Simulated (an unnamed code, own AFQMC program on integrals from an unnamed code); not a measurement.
**TiO (triplet): quantum Monte Carlo beside coupled cluster as a fragment species, def2-TZVP**

How near does AFQMC come to the top of the ladder for TiO (triplet)?

Program: unnamed code, Gaussian basis, and an in-house AFQMC program on its integrals; all values are calculated. Level of theory: def2-TZVP, frozen cores. These are calculated values, not measurements.

To be run: PBE (unrestricted); CCSD(T) on UHF; r2SCAN (unrestricted); PBE0 (unrestricted); B3LYP (unrestricted); CCSDT(Q) on UHF; wB97M-V (unrestricted); B2PLYP (unrestricted); CCSD(T) on UHF; CCSD(T) on UHF; Phaseless AFQMC, CISD trial on UHF.

**1. What is computed**

The geometry is a PBE0/def2-SVP stationary point (not a proven minimum).

2 atoms, charge 0, spin multiplicity 3.

Atoms are counted from 1 here; the program's logs count them from 0.

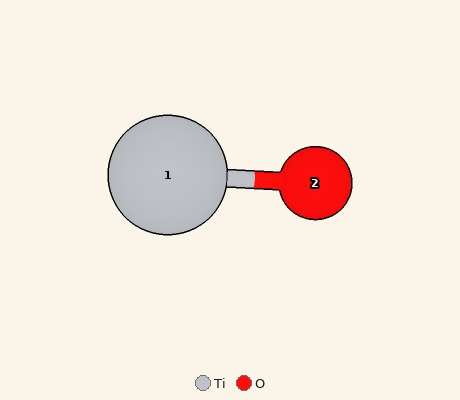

The geometry (titanium light grey, oxygen red); atoms are numbered from 1 in the order of the file.

**2. PBE (unrestricted)**

Contents of in.yaml:

```yaml
crystal:
  periodic: [false, false, false]
  atoms:
    - {symbol: Ti, position_ang: [0.116796, -0.481188, 0.310494]}
    - {symbol: O, position_ang: [-1.050966, -0.450482, -0.765794]}
basis:
  gaussian: {orbitals: def2-TZVP}
magnetization: {spin_polarized: true, initial_magnetization: 2}
hamiltonian: {xc: {name: PBE}}
output: {orbitals: {seedname: orbitals}}
```

Run with:

```
> dft run in.yaml --threads 1 --pin off --events-out ev --progress --plain --max-ram 5632MiB --backend cpu
```

The program printed:

```text
Functional definition: PBE
  name "PBE"
  cite "Perdew, Burke & Ernzerhof, Phys. Rev. Lett. 77, 3865 (1996) doi:10.1103/PhysRevLett.77.3865"
  parent pbe
  parameter kappa = 0.804
  parameter beta = 0.06672455060314922
  exchange = pbe_x(kappa = kappa, mu = beta*pi^2/3)
  correlation = pbe_c(beta = beta)
564 factors; their error is unknown
mean field evaluation 1: about -25142.6417 eV, gradient 5.4e1 eV
mean field evaluation 2: about -24941.7236 eV, gradient 1.5e2 eV
mean field evaluation 4: about -25140.5081 eV, gradient 6.7e1 eV
mean field evaluation 8: about -25154.5713 eV, gradient 6.9e-1 eV
mean field evaluation 16: about -25154.5721 eV, gradient 8.5e-5 eV
mean field evaluation 32: about -25152.5558 eV, gradient 9.8e0 eV
mean field evaluation 64: about -25152.1132 eV, gradient 1.1e1 eV
mean field -25154.57206605 eV, -924.4134730458 hartree, gradient 5.5e-6 eV, S^2 2.010112; 9 other end points of the search recorded, 0 dependent functions left out
reference -25154.57210989 eV, -924.4134746573 hartree; 16, 14 occupied and 60, 62 virtual orbitals, 564 factors
Total energy: -25154.57210989 eV, -924.4134746573 hartree
```

It took 7.5 s on 1 thread of AMD EPYC 7R13 (Zen 3), shared host; peak memory 1.7 GiB.

From the report: ⟨S²⟩ of the determinant 2.010 (pure triplet: 2.00).

**3. CCSD(T) on UHF**

in.yaml, as its differences from that of step 2:

```diff
@@ -8,3 +8,2 @@
 magnetization: {spin_polarized: true, initial_magnetization: 2}
-hamiltonian: {xc: {name: PBE}}
-output: {orbitals: {seedname: orbitals}}
+correlation: {method: ccsd_t, electrons: outside_noble_gas, hamiltonian_folder: ham}
```

Run with:

```
> dft run in.yaml --threads 1 --pin off --events-out ev --progress --plain --max-ram 16896MiB --backend cuda --devices 0, --max-vram 18GiB
```

The program printed:

```text
Functional definition: HF
  name "HF"
  cite "Fock, Z. Phys. 61, 126 (1930) doi:10.1007/BF01340294"
  parent pbe
  exchange = exact_x
  correlation = 0
608 factors; integrals over basis functions are off by at most 1.5e-3 eV
mean field evaluation 1: about -25115.6662 eV, gradient 4.4e1 eV
mean field evaluation 2: about -25115.6705 eV, gradient 4.4e1 eV
mean field evaluation 4: about -25123.9298 eV, gradient 5.0e0 eV
mean field evaluation 8: about -25124.2878 eV, gradient 6.0e-1 eV
mean field evaluation 16: about -25124.3112 eV, gradient 2.8e-6 eV
mean field evaluation 32: about -25118.8112 eV, gradient 2.0e1 eV
mean field evaluation 64: about -25122.7563 eV, gradient 7.4e0 eV
mean field evaluation 96: about -25122.6586 eV, gradient 7.7e-2 eV
mean field evaluation 128: about -25120.7738 eV, gradient 1.5e0 eV
mean field evaluation 160: about -25118.3615 eV, gradient 3.2e1 eV
mean field evaluation 192: about -25121.8327 eV, gradient 3.0e0 eV
mean field evaluation 224: about -25121.9169 eV, gradient 3.5e0 eV
mean field evaluation 256: about -25121.9206 eV, gradient 3.5e0 eV
mean field evaluation 288: about -25122.6545 eV, gradient 1.1e-1 eV
mean field evaluation 320: about -25120.4044 eV, gradient 6.6e0 eV
mean field evaluation 352: about -25121.0100 eV, gradient 4.6e-1 eV
mean field evaluation 384: about -25120.5743 eV, gradient 1.3e0 eV
mean field evaluation 416: about -25122.2030 eV, gradient 3.0e-3 eV
mean field evaluation 448: about -25121.6435 eV, gradient 4.5e-2 eV
mean field evaluation 480: about -25117.9293 eV, gradient 3.3e0 eV
mean field evaluation 512: about -25121.3231 eV, gradient 3.5e0 eV
mean field evaluation 544: about -25121.6047 eV, gradient 1.0e-1 eV
mean field evaluation 576: about -25122.4904 eV, gradient 5.3e-4 eV
mean field -25124.31124056 eV, -923.3014082209 hartree, gradient 2.8e-6 eV, S^2 2.060286; 14 other end points of the search recorded, 0 dependent functions left out
determinant -25124.31124056 eV, -923.3014082209 hartree, with singles and doubles -25133.14085786 eV, -923.6258906717 hartree
determinant -25122.65560790 eV, -923.2405648427 hartree, with singles and doubles -25131.55411670 eV, -923.5675790093 hartree
determinant -25122.49043642 eV, -923.2344949028 hartree, with singles and doubles -25131.42727933 eV, -923.5629178223 hartree
determinant -25122.20304982 eV, -923.2239336400 hartree, with singles and doubles -25130.98473434 eV, -923.5466545938 hartree
determinant -25122.16849280 eV, -923.2226636929 hartree, with singles and doubles -25130.97789607 eV, -923.5464032920 hartree
determinant -25121.64355693 eV, -923.2033726557 hartree, with singles and doubles -25130.44735986 eV, -923.5269064459 hartree
determinant -25121.60485719 eV, -923.2019504662 hartree, with singles and doubles -25128.50950782 eV, -923.4556916968 hartree
determinant -25121.49494644 eV, -923.1979113206 hartree, with singles and doubles -25128.43893146 eV, -923.4530980636 hartree
determinant -25121.48143457 eV, -923.1974147686 hartree, with singles and doubles -25130.44785458 eV, -923.5269246264 hartree
determinant -25121.37233139 eV, -923.1934053008 hartree, with singles and doubles -25128.23885706 eV, -923.4457454651 hartree
determinant -25121.21054133 eV, -923.1874596258 hartree, with singles and doubles -25127.98534646 eV, -923.4364291220 hartree
determinant -25120.96851252 eV, -923.1785652309 hartree, with singles and doubles -25128.09345786 eV, -923.4404021428 hartree
10 core orbitals not correlated: weight in the atoms' cores, before any rotation towards them, 0.968 or more for the frozen orbitals, at most 0.027 for the correlated occupied ones
reference -25124.31124056 eV, -923.3014082209 hartree; 6, 4 occupied and 60, 62 virtual orbitals, 608 factors
second order -9.30625940 eV of doubles, -0.00000000 eV of singles
cycle   1  -8.78343254 eV  change   -7.1e-1 eV  update   2.7e-2
cycle   2  -8.83228249 eV  change   -4.9e-2 eV  update   9.6e-3
cycle   3  -8.82239365 eV  change    9.9e-3 eV  update   6.7e-3
cycle   4  -8.83159748 eV  change   -9.2e-3 eV  update   3.4e-3
cycle   5  -8.83239122 eV  change   -7.9e-4 eV  update   1.9e-3
cycle   6  -8.83439375 eV  change   -2.0e-3 eV  update   7.5e-4
cycle   7  -8.83421272 eV  change    1.8e-4 eV  update   3.5e-4
cycle   8  -8.83454130 eV  change   -3.3e-4 eV  update   1.4e-4
cycle   9  -8.83448107 eV  change    6.0e-5 eV  update   5.7e-5
cycle  10  -8.83446642 eV  change    1.5e-5 eV  update   2.6e-5
cycle  11  -8.83448329 eV  change   -1.7e-5 eV  update   1.5e-5
cycle  12  -8.83448419 eV  change   -9.0e-7 eV  update   8.3e-6
perturbative correction -0.70466076 eV, -0.0258958053 hartree
Total energy: -25133.85038551 eV, -923.6519653320 hartree
```

It took 9 s on 1 × NVIDIA H100 80GB HBM3 with 1 thread of AMD EPYC 7R13 (Zen 3), shared host; peak host memory 1.7 GiB.

From the report: ⟨S²⟩ of the determinant 2.060 (pure triplet: 2.00); correlation -9.5391 eV; T1 0.043; largest double amplitude 0.06.

This run also writes the integrals to the folder ham.

**4. r2SCAN (unrestricted)**

in.yaml, as its differences from that of step 3:

```diff
@@ -8,2 +8,2 @@
 magnetization: {spin_polarized: true, initial_magnetization: 2}
-correlation: {method: ccsd_t, electrons: outside_noble_gas, hamiltonian_folder: ham}
+hamiltonian: {xc: {name: r2SCAN}}
```

Run with:

```
> dft run in.yaml --threads 1 --pin off --events-out ev --progress --plain --max-ram 5632MiB --backend cpu
```

The program printed:

```text
Functional definition: r2SCAN
  name "r2SCAN"
  cite "Furness, Kaplan, Ning, Perdew & Sun, J. Phys. Chem. Lett. 11, 8208 (2020) doi:10.1021/acs.jpclett.0c02405"
  cite "Furness, Kaplan, Ning, Perdew & Sun, J. Phys. Chem. Lett. 11, 9248 (2020) doi:10.1021/acs.jpclett.0c03077"
  parent r2scan
  parameter k0 = 0.174
  parameter k1 = 0.065
  parameter a1 = 4.9479
  exchange = r2scan_x(k0 = k0, k1 = k1, a1 = a1)
  correlation = r2scan_c
564 factors; their error is unknown
mean field evaluation 1: about -25149.4936 eV, gradient 5.2e1 eV
mean field evaluation 2: about -25003.2530 eV, gradient 1.5e2 eV
mean field evaluation 4: about -25146.5101 eV, gradient 6.7e1 eV
mean field evaluation 8: about -25160.7203 eV, gradient 1.8e-1 eV
mean field evaluation 16: about -25160.7185 eV, gradient 8.2e-5 eV
mean field evaluation 32: about -25160.7185 eV, gradient 1.7e-2 eV
mean field -25160.71854055 eV, -924.6393518177 hartree, gradient 2.3e-5 eV, S^2 2.017988; 5 other end points of the search recorded, 0 dependent functions left out
reference -25160.71856351 eV, -924.6393526616 hartree; 16, 14 occupied and 60, 62 virtual orbitals, 564 factors
Total energy: -25160.71856351 eV, -924.6393526616 hartree
```

Wall time 10 s (1 thread of AMD EPYC 7R13 (Zen 3), shared host); peak memory 1.7 GiB.

From the report: ⟨S²⟩ of the determinant 2.018 (pure triplet: 2.00).

**5. PBE0 (unrestricted)**

in.yaml, as its differences from that of step 4:

```diff
@@ -8,2 +8,3 @@
 magnetization: {spin_polarized: true, initial_magnetization: 2}
-hamiltonian: {xc: {name: r2SCAN}}
+hamiltonian: {xc: {name: PBE0}}
+output: {orbitals: {seedname: orbitals}}
```

The command is unchanged.

The program printed:

```text
Functional definition: PBE0
  name "PBE0"
  cite "Adamo & Barone, J. Chem. Phys. 110, 6158 (1999) doi:10.1063/1.478522"
  cite "Perdew, Burke & Ernzerhof, Phys. Rev. Lett. 77, 3865 (1996) doi:10.1103/PhysRevLett.77.3865"
  parent pbe
  parameter a = 0.25
  parameter kappa = 0.804
  parameter beta = 0.06672455060314922
  exchange = (1 - a)*pbe_x(kappa = kappa, mu = beta*pi^2/3) + a*exact_x
  correlation = pbe_c(beta = beta)
617 factors; their error is unknown
mean field evaluation 1: about -25145.3846 eV, gradient 5.0e1 eV
mean field evaluation 2: about -25000.2506 eV, gradient 1.7e2 eV
mean field evaluation 4: about -25154.0328 eV, gradient 1.1e1 eV
mean field evaluation 8: about -25154.5395 eV, gradient 9.8e-2 eV
mean field evaluation 16: about -25154.6752 eV, gradient 2.9e-4 eV
mean field -25154.67519856 eV, -924.4172630959 hartree, gradient 2.3e-5 eV, S^2 2.014763; 1 other end points of the search recorded, 0 dependent functions left out
reference -25154.67523184 eV, -924.4172643188 hartree; 16, 14 occupied and 60, 62 virtual orbitals, 617 factors
Total energy: -25154.67523184 eV, -924.4172643188 hartree
```

It took 1.9 s on 1 thread of AMD EPYC 7R13 (Zen 3), shared host; peak memory 1.7 GiB.

From the report: ⟨S²⟩ of the determinant 2.015 (pure triplet: 2.00).

**6. B3LYP (unrestricted)**

in.yaml, as its differences from that of step 5:

```diff
@@ -8,3 +8,2 @@
 magnetization: {spin_polarized: true, initial_magnetization: 2}
-hamiltonian: {xc: {name: PBE0}}
-output: {orbitals: {seedname: orbitals}}
+hamiltonian: {xc: {name: B3LYP}}
```

Same command.

The program printed:

```text
Functional definition: B3LYP
  name "B3LYP"
  cite "Stephens, Devlin, Chabalowski & Frisch, J. Phys. Chem. 98, 11623 (1994) doi:10.1021/j100096a001"
  cite "Becke, Phys. Rev. A 38, 3098 (1988) doi:10.1103/PhysRevA.38.3098"
  cite "Lee, Yang & Parr, Phys. Rev. B 37, 785 (1988) doi:10.1103/PhysRevB.37.785"
  cite "Vosko, Wilk & Nusair, Can. J. Phys. 58, 1200 (1980) doi:10.1139/p80-159"
  parameter a0 = 0.2
  parameter ax = 0.72
  parameter ac = 0.81
  exchange = (1 - a0 - ax)*slater_x + ax*b88_x + a0*exact_x
  correlation = (1 - ac)*vwn_rpa_c + ac*lyp_c
614 factors; their error is unknown
mean field evaluation 1: about -25151.3856 eV, gradient 5.3e1 eV
mean field evaluation 2: about -24997.1052 eV, gradient 1.5e2 eV
mean field evaluation 4: about -25157.1427 eV, gradient 3.7e1 eV
mean field evaluation 8: about -25162.7196 eV, gradient 2.2e-1 eV
mean field evaluation 16: about -25162.8297 eV, gradient 1.2e-3 eV
mean field -25162.82972750 eV, -924.7169365070 hartree, gradient 2.7e-5 eV, S^2 2.009640; 1 other end points of the search recorded, 0 dependent functions left out
reference -25162.82991310 eV, -924.7169433279 hartree; 16, 14 occupied and 60, 62 virtual orbitals, 614 factors
Total energy: -25162.82991310 eV, -924.7169433279 hartree
```

It took 2.5 s on 1 thread of AMD EPYC 7R13 (Zen 3), shared host; peak memory 1.7 GiB.

From the report: ⟨S²⟩ of the determinant 2.010 (pure triplet: 2.00).

**7. CCSDT(Q) on UHF**

in.yaml, as its differences from that of step 6:

```diff
@@ -8,2 +8,2 @@
 magnetization: {spin_polarized: true, initial_magnetization: 2}
-hamiltonian: {xc: {name: B3LYP}}
+correlation: {method: ccsdt_q, electrons: outside_noble_gas}
```

Run with:

```
> dft run in.yaml --threads 1 --pin off --events-out ev --progress --plain --max-ram 16896MiB --backend cuda --devices 0, --max-vram 18GiB
```

The program printed:

```text
Functional definition: HF
  name "HF"
  cite "Fock, Z. Phys. 61, 126 (1930) doi:10.1007/BF01340294"
  parent pbe
  exchange = exact_x
  correlation = 0
1059 factors; integrals over basis functions are off by at most 2.2e-7 eV
mean field evaluation 1: about -25115.6692 eV, gradient 4.4e1 eV
mean field evaluation 2: about -25115.6715 eV, gradient 4.4e1 eV
mean field evaluation 4: about -25123.9294 eV, gradient 5.0e0 eV
mean field evaluation 8: about -25124.2869 eV, gradient 6.0e-1 eV
mean field evaluation 16: about -25124.3113 eV, gradient 1.6e-6 eV
mean field evaluation 32: about -25118.8087 eV, gradient 2.0e1 eV
mean field evaluation 64: about -25122.2403 eV, gradient 1.5e1 eV
mean field evaluation 96: about -25122.7918 eV, gradient 1.2e0 eV
mean field evaluation 128: about -25120.7552 eV, gradient 3.0e1 eV
mean field evaluation 160: about -25122.1318 eV, gradient 8.7e-1 eV
mean field evaluation 192: about -25121.2517 eV, gradient 4.0e0 eV
mean field evaluation 224: about -25121.5460 eV, gradient 2.3e0 eV
mean field evaluation 256: about -25121.5469 eV, gradient 2.3e0 eV
mean field evaluation 288: about -25122.6556 eV, gradient 1.2e-2 eV
mean field evaluation 320: about -25121.3656 eV, gradient 2.0e-1 eV
mean field evaluation 352: about -25120.9937 eV, gradient 2.7e-1 eV
mean field evaluation 384: about -25120.0807 eV, gradient 7.2e0 eV
mean field evaluation 416: about -25120.5320 eV, gradient 2.4e0 eV
mean field evaluation 448: about -25121.6436 eV, gradient 7.9e-4 eV
mean field evaluation 480: about -25118.0743 eV, gradient 2.2e-1 eV
mean field evaluation 512: about -25121.4949 eV, gradient 1.6e-2 eV
mean field evaluation 544: about -25121.2043 eV, gradient 3.6e-1 eV
mean field evaluation 576: about -25121.1032 eV, gradient 1.4e0 eV
mean field -25124.31126198 eV, -923.3014090079 hartree, gradient 1.6e-6 eV, S^2 2.060286; 14 other end points of the search recorded, 0 dependent functions left out
determinant -25124.31126198 eV, -923.3014090079 hartree, with singles and doubles -25133.14086180 eV, -923.6258908165 hartree
determinant -25122.65562820 eV, -923.2405655888 hartree, with singles and doubles -25131.55416919 eV, -923.5675809385 hartree
determinant -25122.49046591 eV, -923.2344959867 hartree, with singles and doubles -25131.42730049 eV, -923.5629185998 hartree
determinant -25122.20307355 eV, -923.2239345122 hartree, with singles and doubles -25130.98477918 eV, -923.5466562415 hartree
determinant -25122.16851671 eV, -923.2226645715 hartree, with singles and doubles -25130.97792006 eV, -923.5464041735 hartree
determinant -25121.64358164 eV, -923.2033735637 hartree, with singles and doubles -25130.44740017 eV, -923.5269079273 hartree
determinant -25121.60488360 eV, -923.2019514369 hartree, with singles and doubles -25128.50954149 eV, -923.4556929341 hartree
determinant -25121.49496714 eV, -923.1979120814 hartree, with singles and doubles -25128.43895448 eV, -923.4530989093 hartree
determinant -25121.48145693 eV, -923.1974155903 hartree, with singles and doubles -25130.44783923 eV, -923.5269240623 hartree
determinant -25121.37235717 eV, -923.1934062482 hartree, with singles and doubles -25128.23896590 eV, -923.4457494646 hartree
determinant -25121.21056161 eV, -923.1874603709 hartree, with singles and doubles -25127.98535698 eV, -923.4364295088 hartree
determinant -25120.96853809 eV, -923.1785661706 hartree, with singles and doubles -25128.09335261 eV, -923.4403982751 hartree
10 core orbitals not correlated: weight in the atoms' cores, before any rotation towards them, 0.968 or more for the frozen orbitals, at most 0.027 for the correlated occupied ones
reference -25124.31126198 eV, -923.3014090079 hartree; 6, 4 occupied and 60, 62 virtual orbitals, 1059 factors
second order -9.30626672 eV of doubles, -0.00000000 eV of singles
cycle   1  -8.01823531 eV  change     1.3e0 eV  update   2.2e-1
cycle   2  -8.97063712 eV  change   -9.5e-1 eV  update   2.3e-1
cycle   3  -9.38202294 eV  change   -4.1e-1 eV  update   4.9e-2
cycle   4  -9.59042257 eV  change   -2.1e-1 eV  update   2.8e-2
cycle   5  -9.54333254 eV  change    4.7e-2 eV  update   1.6e-2
cycle   6  -9.50274594 eV  change    4.1e-2 eV  update   8.3e-3
cycle   7  -9.52344376 eV  change   -2.1e-2 eV  update   4.3e-3
cycle   8  -9.54008737 eV  change   -1.7e-2 eV  update   2.6e-3
cycle   9  -9.53515527 eV  change    4.9e-3 eV  update   1.3e-3
cycle  10  -9.53610081 eV  change   -9.5e-4 eV  update   8.7e-4
cycle  11  -9.53438957 eV  change    1.7e-3 eV  update   5.9e-4
cycle  12  -9.53496908 eV  change   -5.8e-4 eV  update   3.1e-4
cycle  13  -9.53483847 eV  change    1.3e-4 eV  update   2.3e-4
cycle  14  -9.53475403 eV  change    8.4e-5 eV  update   9.9e-5
cycle  15  -9.53485680 eV  change   -1.0e-4 eV  update   7.0e-5
cycle  16  -9.53482104 eV  change    3.6e-5 eV  update   3.7e-5
cycle  17  -9.53479567 eV  change    2.5e-5 eV  update   1.9e-5
cycle  18  -9.53478926 eV  change    6.4e-6 eV  update   1.3e-5
cycle  19  -9.53480025 eV  change   -1.1e-5 eV  update   6.6e-6
cycle  20  -9.53479698 eV  change    3.3e-6 eV  update   3.5e-6
cycle  21  -9.53479641 eV  change    5.7e-7 eV  update   2.2e-6
cycle  22  -9.53479704 eV  change   -6.3e-7 eV  update   1.4e-6
cycle  23  -9.53479556 eV  change    1.5e-6 eV  update   9.0e-7
cycle  24  -9.53479386 eV  change    1.7e-6 eV  update   5.2e-7
cycle  25  -9.53479396 eV  change   -1.0e-7 eV  update   3.3e-7
perturbative correction -0.06388491 eV, -0.0023477270 hartree
Total energy: -25133.90994085 eV, -923.6541539501 hartree
```

Run time: 16 s. Hardware: 1 × NVIDIA H100 80GB HBM3 with 1 thread of AMD EPYC 7R13 (Zen 3), shared host; peak host memory 1.7 GiB.

From the report: ⟨S²⟩ of the determinant 2.060 (pure triplet: 2.00); correlation -9.5987 eV; T1 0.048; largest double amplitude 0.07.

**8. wB97M-V (unrestricted)**

in.yaml, as its differences from that of step 7:

```diff
@@ -8,2 +8,3 @@
 magnetization: {spin_polarized: true, initial_magnetization: 2}
-correlation: {method: ccsdt_q, electrons: outside_noble_gas}
+hamiltonian: {xc: {name: wB97M-V}}
+output: {orbitals: {seedname: orbitals}}
```

Run with:

```
> dft run in.yaml --threads 1 --pin off --events-out ev --progress --plain --max-ram 5632MiB --backend cpu
```

The program printed:

```text
Functional definition: wB97M-V
  name "wB97M-V"
  cite "Mardirossian & Head-Gordon, J. Chem. Phys. 144, 214110 (2016) doi:10.1063/1.4952647"
  cite "Becke, J. Chem. Phys. 107, 8554 (1997) doi:10.1063/1.475007"
  cite "Vydrov & Van Voorhis, J. Chem. Phys. 133, 244103 (2010) doi:10.1063/1.3521275"
  # Of w^i u^j: cxij and so on, Table III.
  parameter omega = 0.3/bohr
  parameter cx = 0.15
  parameter cx01 = 1.007
  parameter cx10 = 0.259
  parameter css00 = 0.443
  parameter css04 = -1.437
  parameter css10 = -4.535
  parameter css20 = -3.390
  parameter css43 = 4.278
  parameter cos00 = 1.000
  parameter cos10 = 1.358
  parameter cos20 = 2.924
  parameter cos21 = -8.812
  parameter cos60 = -1.390
  parameter cos61 = 9.142
  parameter b = 6.0
  parameter c = 0.01
  gx(w, u) = 1 - cx + cx01*u + cx10*w
  gss(w, u) = css00 + css04*u^4 + css10*w + css20*w^2 + css43*w^4*u^3
  gos(w, u) = cos00 + cos10*w + (cos20 + cos21*u)*w^2 + (cos60 + cos61*u)*w^6
  exchange = spin_sum(e_x_unif_sr(omega)*gx(b97_w, b97_u_x)) + cx*exact_x_sr(omega) + exact_x_lr(omega)
  correlation = spin_sum(e_c_pw_mod_same_spin*gss(b97_w, b97_u_same))
      + integral(e_c_pw_mod_opposite_spin*gos(b97_w_opposite, b97_u_opposite)) + vv10(b, c)
602 factors; their error is unknown
118 factors; integrals over basis functions are off by at most 3.3e-4 eV
mean field evaluation 1: about -25150.3609 eV, gradient 5.0e1 eV
mean field evaluation 2: about -25074.2529 eV, gradient 1.6e2 eV
mean field evaluation 4: about -25159.8352 eV, gradient 5.0e0 eV
mean field evaluation 8: about -25159.9478 eV, gradient 1.0e-1 eV
mean field evaluation 16: about -25160.0294 eV, gradient 8.2e-4 eV
mean field -25160.02943812 eV, -924.6140277703 hartree, gradient 2.5e-5 eV, S^2 2.008638; 2 other end points of the search recorded, 0 dependent functions left out
reference -25160.02947699 eV, -924.6140291988 hartree; 16, 14 occupied and 60, 62 virtual orbitals, 602 factors
Total energy: -25160.02947699 eV, -924.6140291988 hartree
```

Run time: 10 s. Hardware: 1 thread of AMD EPYC 7R13 (Zen 3), shared host; peak memory 1.7 GiB.

From the report: ⟨S²⟩ of the determinant 2.009 (pure triplet: 2.00).

(Part 1 of 2 ends here.)
